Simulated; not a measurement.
# A wrong correction and its price: F_i in ScF₃

An F interstitial, placed in a void with 5 neighbours (F_i) in ScF₃ (R3̄c), in a supercell of 64 atoms, by PBEsol. The same total energies are turned into formation energies twice: with the image charges screened by the host's static dielectric constant, and with no image correction.

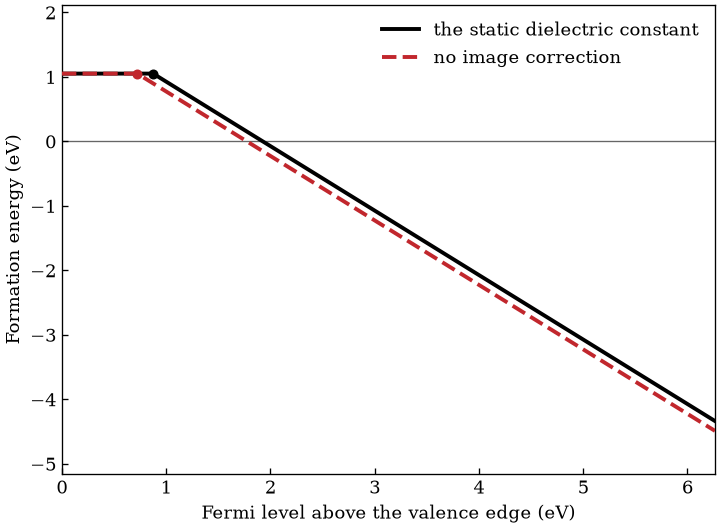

```
charge state  static dielectric constant (eV)  no image correction (eV)  difference (eV)
           0                             1.05                      1.05             0.00
          −1                             1.93                      1.77            −0.15
```

A very large dielectric constant was given, which removes the image correction; the state −1 shifts down by 0.15 eV, while the neutral one stays. ε(0/−1) moves from 0.88 to 0.72 eV above the valence edge. Energies are for the Fermi level at the valence edge, with pure elements as references.

Unless a measurement is named, the values are calculated.

Wall times in the study that this comes from, which may hold more runs than are used here, all on 4 threads of AMD EPYC 9R45 (Zen 5), shared host:

| run | level | formula | atoms | charge | k-mesh | cutoff | wall time |
| --- | --- | --- | --- | --- | --- | --- | --- |
| relaxation of atoms | PBEsol | Sc16F49 | 65 | -1 | 1×1×1 | 420 eV | 44 s |
| relaxation of atoms | PBEsol, spin-polarised | Sc16F49 | 65 | 0 | 1×1×1 | 420 eV | 89 s |
| relaxation of atoms and bands | PBEsol | ScF3 | 8 | 0 | 2×2×2 | 420 eV | 1.5 s |
| SCF, from a saved state | PBEsol | Sc16F49 | 65 | -1 | 2×2×2 | 420 eV | 21 s |
| SCF, from a saved state | PBEsol, spin-polarised | Sc16F49 | 65 | 0 | 2×2×2 | 420 eV | 97 s |
| SCF and fields at the nuclei, from a saved state | PBEsol, spin-polarised | Sc16F49 | 65 | 0 | 2×2×2 | 420 eV | 60 s |
| SCF and bands | PBEsol | ScF3 | 8 | 0 | 4×4×4 | 420 eV | 1.6 s |
| place-levels (post-processing) | PBEsol | Sc16F49 | 65 | 0 | – | – | 0.11 s |
| place-levels (post-processing) (altered settings) | PBEsol | Sc16F49 | 65 | 0 | – | – | 0.11 s |

Each time is that of one step. Some steps read the files of earlier runs, which need not all be listed here.
